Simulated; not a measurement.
**C2H7AlClN: single-point calculation**

C2H7AlClN, computed with RKS B97M-V/cc-pVTZ-DK.

The geometry comes from this level: PBE0-D4/def2-TZVP. Figures and captions count atoms from 1; the log counts them from 0 in places.

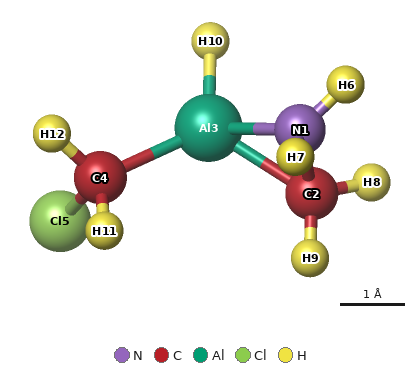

**Figure 1.** The structure (ball-and-stick view, seen at a tilt; atoms are numbered from 1 in the order of the input). Sticks mark near contacts. Bond lengths as drawn: Al–C 1.94 to 1.97 Å, Al–H 1.58 Å, Al–N 2.01 Å, C–Cl 1.81 Å, C–H 1.09 Å, C–N 1.53 Å and H–N 1.01 Å.

### The input
```yaml
crystal:
  periodic: [false, false, false]
  atoms:
    - {symbol: N, position_ang: [-0.042064, 1.382187, 0.699102]}
    - {symbol: C, position_ang: [-1.293564, 0.511367, 0.609819]}
    - {symbol: Al, position_ang: [0.303673, -0.588171, 0.490349]}
    - {symbol: C, position_ang: [0.955994, -1.072625, -1.305035]}
    - {symbol: Cl, position_ang: [0.257296, -2.738718, -1.472736]}
    - {symbol: H, position_ang: [0.064579, 1.839155, 1.594286]}
    - {symbol: H, position_ang: [0.026377, 2.077881, -0.030635]}
    - {symbol: H, position_ang: [-1.904933, 0.619421, 1.501950]}
    - {symbol: H, position_ang: [-1.871288, 0.775686, -0.272825]}
    - {symbol: H, position_ang: [0.978740, -1.184466, 1.793240]}
    - {symbol: H, position_ang: [0.568734, -0.494320, -2.144453]}
    - {symbol: H, position_ang: [2.033255, -1.182398, -1.429063]}
basis:
  gaussian: {orbitals: cc-pVTZ-DK}
hamiltonian: {xc: {name: B97M-V}}
accuracy: high
output: {forces: true}
```

Run on 4 threads of Arm Neoverse V2, 23 GiB of memory available, shared host.

Command:
```bash
dft run in.yaml --threads 4 --pin off --events-out ev --progress --plain --max-ram 10444MiB
```

### Log
```
Functional definition: B97M-V
  name "B97M-V"
  cite "Mardirossian & Head-Gordon, J. Chem. Phys. 142, 074111 (2015) doi:10.1063/1.4907719"
  cite "Becke, J. Chem. Phys. 107, 8554 (1997) doi:10.1063/1.475007"
  cite "Vydrov & Van Voorhis, J. Chem. Phys. 133, 244103 (2010) doi:10.1063/1.3521275"
  # Of w^i u^j: cxij and so on, Table III.
  parameter cx00 = 1.000
  parameter cx01 = 1.308
  parameter cx02 = 1.901
  parameter cx10 = 0.416
  parameter cx11 = 3.070
  parameter css00 = 1.000
  parameter css02 = -1.855
  parameter css10 = -5.668
  parameter css32 = -20.497
  parameter css42 = -20.364
  parameter cos00 = 1.000
  parameter cos01 = 1.573
  parameter cos03 = -6.298
  parameter cos10 = 2.535
  parameter cos32 = -6.427
  parameter b = 6.0
  parameter c = 0.01
  gx(w, u) = cx00 + cx01*u + cx02*u^2 + (cx10 + cx11*u)*w
  gss(w, u) = css00 + css02*u^2 + css10*w + (css32*w^3 + css42*w^4)*u^2
  gos(w, u) = cos00 + cos01*u + cos03*u^3 + cos10*w + cos32*w^3*u^2
  exchange = spin_sum(e_x_unif_s*gx(b97_w, b97_u_x))
  correlation = spin_sum(e_c_pw_mod_same_spin*gss(b97_w, b97_u_same))
      + integral(e_c_pw_mod_opposite_spin*gos(b97_w_opposite, b97_u_opposite)) + vv10(b, c)
4596 factors; integrals over basis functions are off by at most 2.0e-8 eV
mean field evaluation 1: about -22834.2598 eV, gradient 7.4e1 eV
mean field evaluation 2: about -22812.6804 eV, gradient 1.1e2 eV
mean field evaluation 4: about -22846.5588 eV, gradient 6.7e0 eV
mean field evaluation 8: about -22846.6642 eV, gradient 6.0e-1 eV
mean field evaluation 16: about -22846.6650 eV, gradient 8.0e-5 eV
mean field -22846.66502481 eV, -839.5994536361 hartree, gradient 8.9e-8 eV, S^2 0.000000; 0 other end points of the search recorded, 0 dependent functions left out
the calculation of the forces begins
reference -22846.66503190 eV, -839.5994538964 hartree; 28, 28 occupied and 228, 228 virtual orbitals, 4596 factors
Total energy: -22846.66503190 eV, -839.5994538964 hartree
Relativity: scalar
Atom 0 at    -0.042064     1.382187     0.699102 Å, force     0.288372     0.184636     0.028869 eV/Å
Atom 1 at    -1.293564     0.511367     0.609819 Å, force    -0.363467    -0.154931    -0.001916 eV/Å
Atom 2 at     0.303673    -0.588171     0.490349 Å, force     0.000604     0.064827     0.010847 eV/Å
Atom 3 at     0.955994    -1.072625    -1.305035 Å, force     0.196991     0.351900     0.010131 eV/Å
Atom 4 at     0.257296    -2.738718    -1.472736 Å, force    -0.089529    -0.238450    -0.050273 eV/Å
Atom 5 at     0.064579     1.839155     1.594286 Å, force    -0.062340    -0.040075    -0.221550 eV/Å
Atom 6 at     0.026377     2.077881    -0.030635 Å, force    -0.048338    -0.103265     0.195475 eV/Å
Atom 7 at    -1.904933     0.619421     1.501950 Å, force     0.106850     0.030719    -0.190290 eV/Å
Atom 8 at    -1.871288     0.775686    -0.272825 Å, force     0.100664    -0.001919     0.190271 eV/Å
Atom 9 at     0.978740    -1.184466     1.793240 Å, force    -0.020081     0.020911    -0.050743 eV/Å
Atom 10 at     0.568734    -0.494320    -2.144453 Å, force     0.104655    -0.126907     0.118718 eV/Å
Atom 11 at     2.033255    -1.182398    -1.429063 Å, force    -0.214381     0.012554    -0.039538 eV/Å
Dipole moment:    -0.046453     1.026592     0.055390 e Å
```

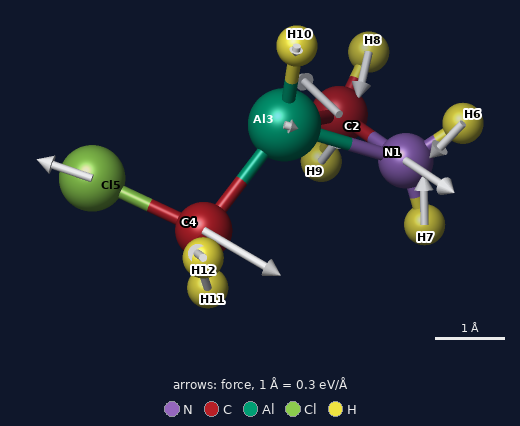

**Figure 2.** Forces on the atoms as white arrows (ball-and-stick view, seen at a tilt; atoms are numbered from 1 in the order of the input). The largest act on C4 (0.40 eV/Å); C2 (0.40 eV/Å); N1 (0.34 eV/Å); Cl5 (0.26 eV/Å), among others. The geometry is not a stationary point of this energy.

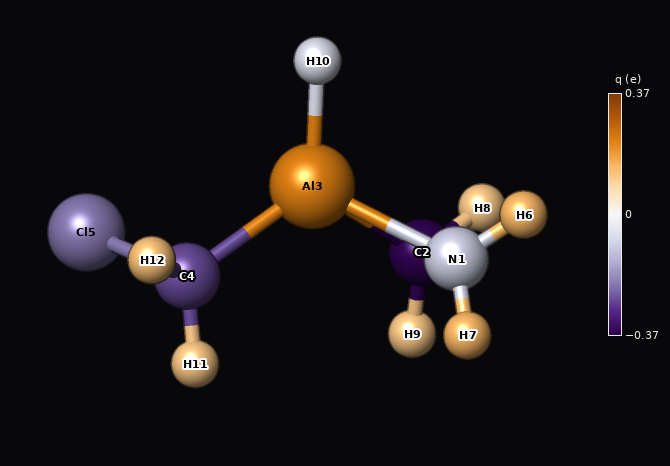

**Figure 3.** Mulliken charges, as the colour of each atom (ball-and-stick view, seen at a tilt; atoms are numbered from 1 in the order of the input; Mulliken charges depend strongly on the basis). By element: N −0.09, C −0.36 to −0.26, Al +0.22, Cl −0.21 and H −0.06 to +0.14 e.

### Results in brief

- outcome: converged
- total energy: −22846.6650 eV
- SCF solution under orbital rotations: stable
- largest force (length of the vector): 0.403 eV/Å
- dipole moment: 4.94 D
- wall time: 55 s (CPU time 3.5 min)
- peak memory: 2.1 GiB
